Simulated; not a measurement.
## Pr³⁺: atomic calculation

System: Pr³⁺ (Z = 59, 56 electrons) in the configuration [Xe] 4f2 (high spin).
Method: scalar-relativistic Kohn-Sham, r2SCAN, spin-polarised, spherical densities, finite nucleus (the in-house radial solver).

**Input**
```
Z 59
configuration [Xe] 4f2
relativity scalar-relativistic
functional r2scan,r2scan
spin polarised
nucleus finite rms 4.8919 fm
c 137.035999084
```

Energies in input and log are in hartree, lengths in bohr (the nuclear radius in fm).

Hardware: 1 CPU thread, shared host.

**Log**
```
1s      1   1.0000       -1540.17330893
2s      1   1.0000        -249.43643179
2p      1   3.0000        -223.18313290
3s      1   1.0000         -55.00142778
3p      1   3.0000         -46.63955779
3d      1   5.0000         -34.90491148
4s      1   1.0000         -11.97854280
4p      1   3.0000          -9.22590014
4d      1   5.0000          -5.27308176
4f      1   2.0000          -1.10403641
5s      1   1.0000          -2.46872062
5p      1   3.0000          -1.76496771
1s      2   1.0000       -1540.17327717
2s      2   1.0000        -249.43693457
2p      2   3.0000        -223.18342096
3s      2   1.0000         -54.97566797
3p      2   3.0000         -46.61366943
3d      2   5.0000         -34.88440299
4s      2   1.0000         -11.90378529
4p      2   3.0000          -9.14946441
4d      2   5.0000          -5.19445866
4f      2   0.0000          -1.03154371
5s      2   1.0000          -2.42568713
5p      2   3.0000          -1.73244864
Etot -9236.593226190078
Ekin 9809.858913748736
Encl -22346.42945578594
Eh 3515.386566377704
Exc -215.40925053057808
err 4.544872494922849e-06
it 11
```

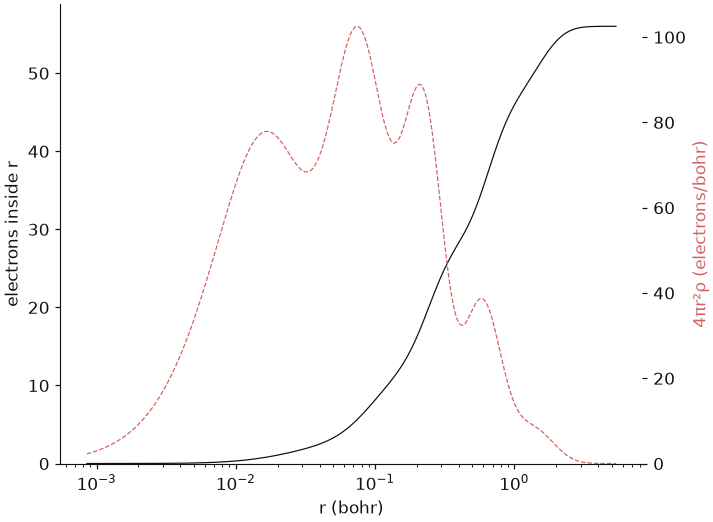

**Figure 1.** The number of electrons inside radius r (solid) and the radial density 4πr²ρ (dashed). The count levels off at 56 electrons. Half of them lie within 0.391 bohr, 90 % within 1.43 bohr and 99 % within 2.52 bohr. The radial density has minima at 0.0322, 0.138 and 0.423 bohr, where the count stands at 2.0, 11.2 and 29.0; these part the shells that the density resolves.

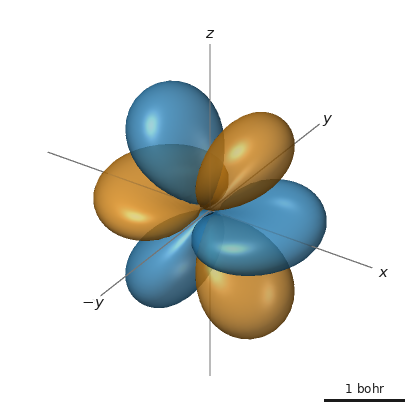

**Figure 2.** The 4f(xz²) orbital of down spin. The radial function comes from the spherical calculation and is multiplied by a real spherical harmonic; the overall sign is chosen so that the largest lobe of P(r) is positive; at the scalar-relativistic level it is the large component. The surface of constant |ψ| that holds about 80 % of the electron is drawn, orange where ψ is positive and blue where it is negative. It has the nodal plane yz and two cones about z and no radial node. The maximum of P² lies at 0.677 bohr, ⟨r⟩ = 1.02 bohr, 90 % of the charge lies within 1.75 bohr, and the eigenvalue is −28.1 eV (the orbital is empty).

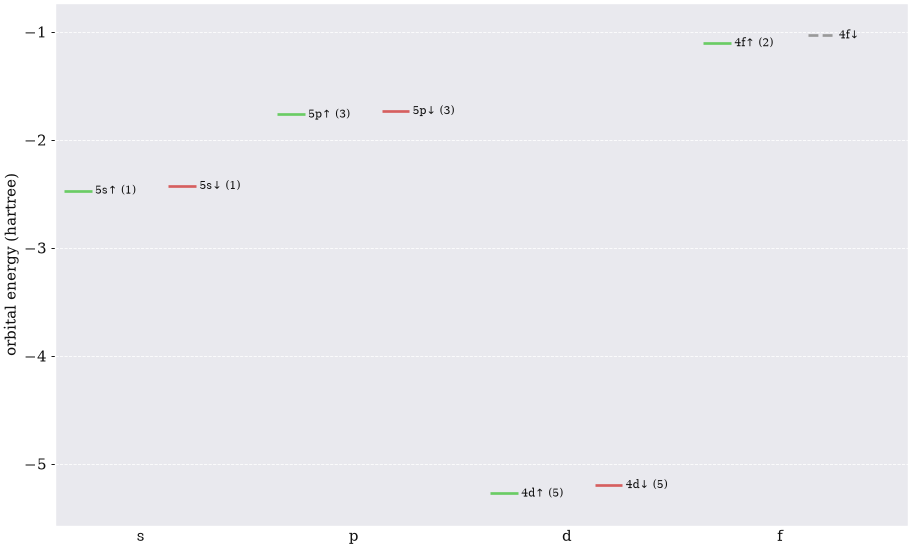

**Figure 3.** The outer levels are drawn (occupations in brackets, up spins at the left of each column and down spins at the right, empty levels dashed). The highest occupied level is 4f up at −1.10 hartree. The highest 5 occupied levels, from the top down, are 4f up (−1.10 hartree), 5p down (−1.73 hartree), 5p up (−1.76 hartree), 5s down (−2.43 hartree), 5s up (−2.47 hartree). The lowest empty level drawn is 4f down at −1.03 hartree. The largest exchange splitting (down less up) among the shells drawn in both spins is that of 4d, 0.0786 hartree.

**Summary**

- outcome: converged
- total energy: −9236.5932 hartree
- kinetic energy: 9809.8589 hartree
- electron–nucleus energy: −22346.4295 hartree
- Hartree energy: 3515.3866 hartree
- exchange–correlation energy: −215.409251 hartree
- radius at density 0.001 e/bohr³: 3.41 bohr
- SCF iterations: 11

Run time: the run behind this took 0.26 s (wall time) on one thread (processor not recorded).
